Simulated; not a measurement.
# Zn_S in ZnS (F-43m), charge +1, part 2 of 2

How does the lattice of ZnS (F-43m) respond to Zn_S at charge +1, and which states lie at the filling edge? The model is a cell of 54 host atoms with 1 S taken out and 1 Zn put in.

Plane-wave PAW DFT, r2SCAN; relaxation and single points of a defect supercell at fixed charge in a uniform background.

So far: The structure; Geometry, r2SCAN.

### 2. Geometry, r2SCAN (continued)

Level of this step: plane-wave PAW DFT, r2SCAN; relaxation of all atoms of a defect supercell at fixed charge in a uniform background; PAW set soft_1.

Relaxation path:

```tsv
step	energy less that of the first step (eV)	largest force component (eV/Å)
1	0.0000	1.5048
2	-0.9673	0.8628
3	-1.4025	0.1543
4	-1.4219	0.0412
5	-1.4194	0.0703
6	-1.4245	0.0174
```

Relaxation step 5 was tried and not accepted.

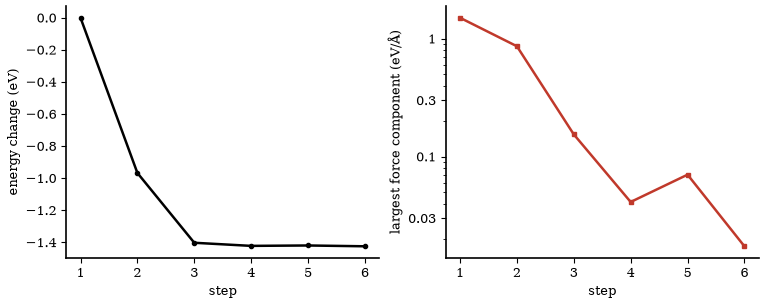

Energy and largest force along the relaxation.

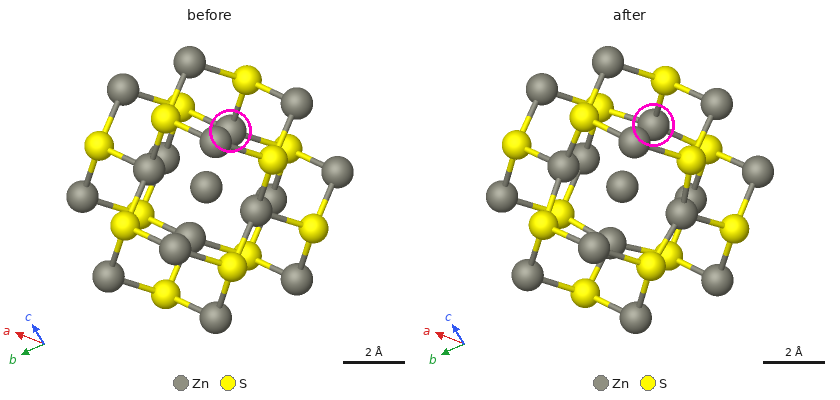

Before and after: the atoms that start within 5 Å of the centre. Zn29, which moves most, is ringed if it is among them.

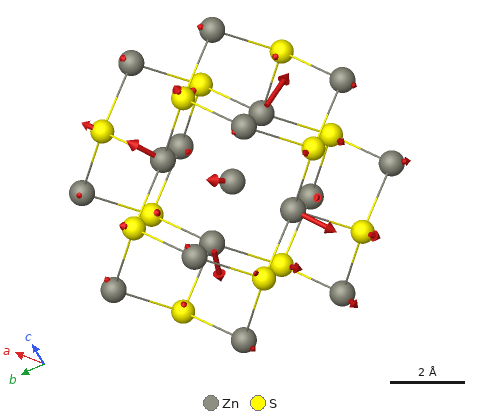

Displacements in the relaxation from the typed sites near the centre, exaggerated, the mean shift taken out; the longest in the cell stands for 0.29 Å.

The atoms that moved most (Å, from the sites as typed, ahead of the random displacement, the mean shift of all atoms taken out):

```tsv
atom	dx	dy	dz	length
Zn29	-0.184	0.122	-0.185	0.288
Zn33	-0.159	-0.190	0.054	0.253
Zn17	0.036	-0.181	-0.152	0.240
Zn35	0.100	0.153	0.109	0.213
Zn10	0.092	0.054	0.086	0.138
S46	-0.057	-0.049	-0.043	0.087
S8	-0.039	-0.045	-0.056	0.082
S28	0.003	0.056	0.054	0.078
```

The largest force component ends at 0.0174 eV/Å, within the tolerance of 0.02 eV/Å. The energy fell by 1.42 eV, counted from the randomly displaced start.

Neighbours of Zn10 at the end:

```tsv
atom	distance (Å)
Zn35	2.409
Zn17	2.586
Zn33	2.611
Zn29	2.695
S16	3.729
S52	3.764
S48	3.771
S14	3.771
S12	3.780
S26	3.780
S28	3.791
S6	3.818
S22	3.821
```

### 3. Single point

The relaxed structure is kept and the sampling changed to a 2×2×2 shifted mesh. This run also reports how far each state near the gap is spread, and the spin density at the nuclei.

The sampling is now a 2×2×2 shifted mesh.

qp1_M1.point/input.yaml

```yaml
crystal:
  checkpoint: "../qp1_M1.relax.run"
  host: checkpoint
total_charge: 1
basis:
  ecutwfc: 500
  xc_grid: 2
hamiltonian:
  xc: r2scan
  pseudopotentials: { kind: paw, paw: { folder: soft_1 } }
kpoints:
  mp_grid: { grid: [2, 2, 2], shift: [0.5, 0.5, 0.5] }
magnetization:
  spin_polarized: true
  initial_magnetization: 1
  spin_locking: { lock_magnetization: hard }
scf:
  occupations: { method: fermi_dirac, width: 0.01 }
  max_iter: 80
output:
  forces: true
  eigenvalues: true
  charged_corrections:
    epsilon: 6.09
    static_epsilon: 9.21
    defect_position: [0.25, 0.583333, 0.583333]
  eigenstates: { localisation: true }
  populations: true
  efg: {}
checkpoint:
  read: "../qp1_M1.relax.run"
  write: "../qp1_M1.point.run"
  compress: false
  write_wavefunctions: false
  write_every: 100000
```

Launch:

```sh
$ dft run input.yaml --threads 4 --pin off --max-ram 15073MiB --backend cpu --events-out ev --progress --plain --runs-dir out
```

Numbers of over 12 decimals in the logs are rounded to 6 here.

The log of the run:

```text
[...]
crystal.checkpoint: the structure is that of <dir>, a `relax` run, at its step 6: its result, under r2scan at a charge of 1 e; 54 atoms read, 0 with a starting moment; crystal.structure_sha256 for this input is
[...]
Crystal: 54 atoms, lattice volume = 1057.178 Å³
Basis set: ecut = 500 eV, 26813 PW (Γ), exchange–correlation on 180×180×180 points (8 copies of the dense FFT grid, shifted against one another)
Bands: 300, of which v1, the nominal top of the filled ones, is band 246 counted from 1 (245 counted from 0)
Symmetry: 1 space group operations
[...]
k-points: 4 of 8 (time reversal used)
[...]
Stability of the state it starts from, as read at its close in the collinear treatment: not read, because the mixer in use, unlike msr1, does not test its closes by its own steps (another_mixer); its run was given moments
Starting moments: Σ|m| = 1 μB on 54 of 54 sites; this step starts from the density that it was given
[...]
SCF iter  14: F=-116725.146175 eV  HF=-116725.146175 eV  |F-HF|=6.45e-9  |Δ(HF+E_count)|=   4.96e-9  Δρ=4.94e-7 (↑4.94e-7 ↓4.86e-7)  dr2=1.12e-8  dr2_τ=5.23e-11  dr2_m=2.23e-10  M=1.000 μB ∫|m|=1.084 μB  ethr=6.12e-12  ⟨swp⟩=3.6  Hψ=6151  notcnv=0
SCF 1 converged in 14 iterations: F = -116725.146175 eV  dr2 = 1.12e-8
[...]
this state was not tested for a lower state beside it, because the mixer in use, unlike msr1, does not test its closes by its own steps (another_mixer; see scf.mixing.algorithm and scf.lower_state_search)
SCF converged after 14 iterations
Magnetization: 1.0000 μB (246.0000 up, 245.0000 down)
Absolute magnetization: 1.1077 μB (∫|ρ↑−ρ↓|, with the PAW one-centre terms)
[...]
Per-site moments (μB) at R_I (Å): [(1.849727720805037e-5, 0.957210), (0.000476112, 0.955742), (1.2031597020187816e-5, 0.953059), [... 51 left out ...]
Free energy (F): -116725.146175 eV
[...]
Internal energy: -116725.146175 eV  (E = F + TS)
E sigma→0 (E₀):  -116725.146175 eV
Fermi energy:    7.429003 (↑ 7.429003, ↓ 6.600478) eV
[...]
--- Forces (eV/Å), atoms counted from 1 ---
  atom   1  Zn     0.02730496     0.02458627     0.02658418
  atom   2  S     -0.00702489    -0.01764544    -0.02087820
  [... 3 atoms left out ...]
  atom   6  S      0.01569180    -0.04076675    -0.02523488
  [... 3 atoms left out ...]
  atom  10  Zn     0.01163713    -0.07746986    -0.02858153
  [... 6 atoms left out ...]
  atom  17  Zn     0.01220304    -0.01179237     0.02246454
  [... 4 atoms left out ...]
  atom  22  S     -0.03450607    -0.03356947     0.02222396
  [... 3 atoms left out ...]
  atom  26  S     -0.02348139     0.01751046    -0.02794830
  [... 2 atoms left out ...]
  atom  29  Zn    -0.01733068     0.13862791    -0.02502861
  [... 3 atoms left out ...]
  atom  33  Zn     0.01330915    -0.02922282     0.06104138
  [... 1 atom left out ...]
  atom  35  Zn    -0.00532126     0.08968872     0.03116986
  [... 12 atoms left out ...]
  atom  48  S     -0.02668932     0.02395852    -0.03518430
  [... 3 atoms left out ...]
  atom  52  S     -0.00571765    -0.05355037     0.03159817
  [... 2 atoms left out ...]
  max |Σ_I F_I| component: 6.08e-4 eV/Å
--- PAW observables at the nuclei: V_zz in 10²¹ V/m², potentials from the cell's mean, atoms counted from 1 ---
  [... 10 lines on atoms farther from the defect left out ...]
  atom   6  S  V_zz =    +2.164103   η = 0.5374   by run symmetry: allowed
            electrostatic potential = -1632.513114 V   contact ρ = 19866.042760 e/Å³   contact ρ_s (e/Å³): all electrons +0.030034, valence +0.029774
  [... 6 lines on atoms farther from the defect left out ...]
  atom  10  Zn V_zz =   -14.729012   η = 0.0202   by run symmetry: allowed
[...]
atom  17  Zn V_zz =    +8.239747   η = 0.3510   by run symmetry: allowed
[...]
atom  22  S  V_zz =    +2.199086   η = 0.5064   by run symmetry: allowed
[...]
atom  26  S  V_zz =    +2.187045   η = 0.4002   by run symmetry: allowed
[...]
atom  29  Zn V_zz =   +11.724838   η = 0.1345   by run symmetry: allowed
[...]
atom  33  Zn V_zz =    +9.336471   η = 0.2848   by run symmetry: allowed
[...]
atom  35  Zn V_zz =    +1.667273   η = 0.6745   by run symmetry: allowed
[...]
atom  48  S  V_zz =    +2.066305   η = 0.4075   by run symmetry: allowed
[...]
atom  52  S  V_zz =    +1.861171   η = 0.5378   by run symmetry: allowed
[...]
--- Charged-cell corrections in eV (Makov–Payne, q = +1.000 e, ε = 6.090 of the electrons, 9.210 with the ions) ---
[...]
E_corr1          = +0.335193  (monopole, q²α_M/2εL)
  F Makov-Payne    = n/a  (the rows are of the electrons' constant alone; dft place-levels tells what screens the charge)
[...]
--- Band table (eV; the first three rows and the last of 8) ---
[...]
[... further k-points left out ...]
--- Löwdin populations: 54 sites ---
  site symbol       q [e]    m [muB]
     0     Zn     10.6709     0.0000
     1      S      7.1248     0.0003
  [... 3 atoms left out ...]
     5      S      7.1114    -0.0005
  [... 3 atoms left out ...]
     9     Zn     11.6573    -0.0011
  [... 6 atoms left out ...]
    16     Zn     10.7950     0.0623
  [... 4 atoms left out ...]
    21      S      7.1112    -0.0007
  [... 3 atoms left out ...]
    25      S      7.1141     0.0021
  [... 2 atoms left out ...]
    28     Zn     10.7506     0.0096
  [... 3 atoms left out ...]
    32     Zn     10.7796     0.0428
  [... 1 atom left out ...]
    34     Zn     10.9053     0.1942
  [... 12 atoms left out ...]
    47      S      7.1158     0.0048
  [... 3 atoms left out ...]
    51      S      7.1161     0.0074
  [... 2 atoms left out ...]
  spilling = 0.011334 (of n_electrons = 491.000000)
```

Wall time 7.3 min (4 threads of Arm Neoverse V2, shared host); peak memory 8.1 GiB; 28 min of CPU time.

Under r2SCAN at a 2×2×2 shifted mesh the largest force component on this structure is 0.14 eV/Å, so it isn't at rest in these settings.

From eigenstates.tsv, first k-point; energies on the run's zero. The participation number counts the atoms that a state is spread over, of 54; bands count from 0.

```tsv
spin	band	energy (eV)	occupation	participation	largest share on	share
down	239	4.894	1.00	37.9	S48	0.04
down	240	5.056	1.00	44.0	S36	0.04
down	241	5.073	1.00	38.8	S36	0.04
down	242	5.077	1.00	38.6	S50	0.04
down	243	5.474	1.00	34.7	S54	0.05
down	244	5.477	1.00	34.6	S54	0.05
down	245	8.039	0.00	7.3	Zn10	0.27
down	246	8.330	0.00	6.6	Zn10	0.30
down	247	8.346	0.00	6.6	Zn10	0.29
down	248	8.864	0.00	52.3	Zn43	0.03
down	249	9.542	0.00	46.8	Zn23	0.03
up	240	5.033	1.00	41.3	S36	0.04
up	241	5.062	1.00	39.1	S36	0.04
up	242	5.067	1.00	38.8	S50	0.04
up	243	5.465	1.00	34.6	S32	0.05
up	244	5.468	1.00	34.6	S54	0.05
up	245	7.221	1.00	6.7	Zn10	0.29
up	246	8.126	0.00	6.6	Zn10	0.30
up	247	8.195	0.00	6.4	Zn10	0.30
up	248	8.841	0.00	51.9	Zn43	0.03
up	249	9.528	0.00	46.5	Zn23	0.03
up	250	9.666	0.00	43.5	Zn45	0.05
```

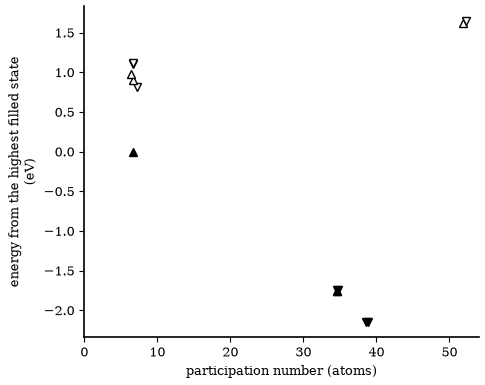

States next to the filling edge at the first k-point: energy against spread. Filled marks are occupied, open marks empty; triangles up and down are the spins.

Under r2SCAN at the first k-point of a 2×2×2 shifted mesh, the highest filled state is spin up, spread over 7 of 54 atoms, and the lowest empty one, 0.82 eV above it, is spin down, spread over 7 of 54 atoms.

Löwdin populations of the atoms near the centre, and their excess over far atoms of the same element, which can also hold differences between inequivalent host sites (the log counts sites from 0):

```tsv
atom	distance from the centre (Å)	electrons	excess
Zn10	0.14	11.657	0.985
Zn35	2.54	10.905	0.233
Zn17	2.55	10.795	0.123
Zn33	2.57	10.780	0.108
Zn29	2.62	10.751	0.079
S48	3.77	7.116	-0.009
S26	3.77	7.114	-0.010
S52	3.79	7.116	-0.008
```

The largest moments in the atoms' spheres: Zn10 0.09, Zn35 0.08, S28 0.03, S12 0.03, S46 0.02, S16 0.02 μB.

Isotropic hyperfine couplings from the contact spin densities (Fermi contact term with core polarisation, no dipolar part), the largest:

```tsv
atom	isotope	distance from the centre (Å)	contact spin density (e/Å³)	A (MHz)
Zn35	67Zn	2.54	6.65	276.2
Zn17	67Zn	2.55	1.83	76.0
Zn33	67Zn	2.57	1.23	51.2
S28	33S	3.89	0.641	32.6
S12	33S	3.88	0.589	30.0
Zn10	67Zn	0.14	-0.638	-26.5
S16	33S	3.86	0.468	23.8
S46	33S	3.88	0.447	22.7
Zn53	67Zn	5.87	0.480	19.9
S8	33S	3.87	0.378	19.2
```

From the caveats of place-levels on the r2SCAN run of this state at a 2×2×2 shifted mesh, each cut to its opening words:

- charge +1 (1 μB): its alignment with the host at atomic sites is doubtful: the mean over the far sites moves by -0.0689 eV from their farther parts to their nearer, more than [...]
- charge +1 (1 μB): flagged: stability check not made

### 4. Outcome

```json
{
  "charge": "+1",
  "total moment": "1.00 μB, locked in the input",
  "energy gained in the first finished relaxation of this state as set up": "1.42 eV, from the randomly displaced start",
  "largest displacement from the ideal sites": "0.29 Å",
  "neighbours of Zn10": "Zn 2.41, Zn 2.59, Zn 2.61, Zn 2.69, S 3.73, S 3.76, S 3.77, S 3.77, S 3.78, S 3.78, S 3.79, S 3.82, S 3.82 Å",
  "correction by place-levels, image charge and alignment (r2SCAN)": "0.18 eV",
  "move of Zn10 off its site": "0.14 Å",
  "highest filled state at the first k-point": "spin up, spread over 7 of 54 atoms",
  "lowest empty state at the first k-point": "0.82 eV above it, spin down, spread over 7 of 54 atoms",
  "largest contact hyperfine coupling": "276 MHz (67Zn, Zn35)"
}
```

What this shows: At charge +1 the cell relaxes by 1.42 eV from its start (a figure that depends in part on that start) in its first finished relaxation; after the last one (r2SCAN) atoms stand up to 0.29 Å from the ideal sites; at the first k-point the highest filled state is spread over 7 of 54 atoms and the lowest empty one lies 0.82 eV above it. place-levels (r2SCAN) holds charge +1 at 1 μB, and puts (+2/+1) at 1.38 eV and (+1/0) at 1.61 eV above the valence top, with a gap of 2.70 eV. The energy fell by 1.425 eV from the randomly displaced start; against the sites as typed, Zn29 ends farthest off, by 0.29 Å, once the mean shift is taken out. Against a neutral run at the same places, place-levels reads the difference in charge as narrow (1.12 Å where it is widest against the cell, wide from 1.62 Å); the carrier so read can be that of either run. Keep in mind: r2SCAN makes the gap too small and tends to spread out bound carriers; force components of up to 0.14 eV/Å remain in a run at the final settings.

[Logs are printed without paths, hosts, clocks, repeated set-up lines and the standing remarks that a program may print on its own settings, such as how far it seeks lower states.]

[Hosts, paths, dates, database ids (printed as entryN), source tags and the programs' standing remarks are cut or masked in the printed files.]

[A defect's name tells the site on which it was built; relaxed atoms can leave that site.]

[For some hosts the program warned that the k-mesh of the response run may be too coarse for force constants and the static dielectric constant; such warnings are not shown here.]
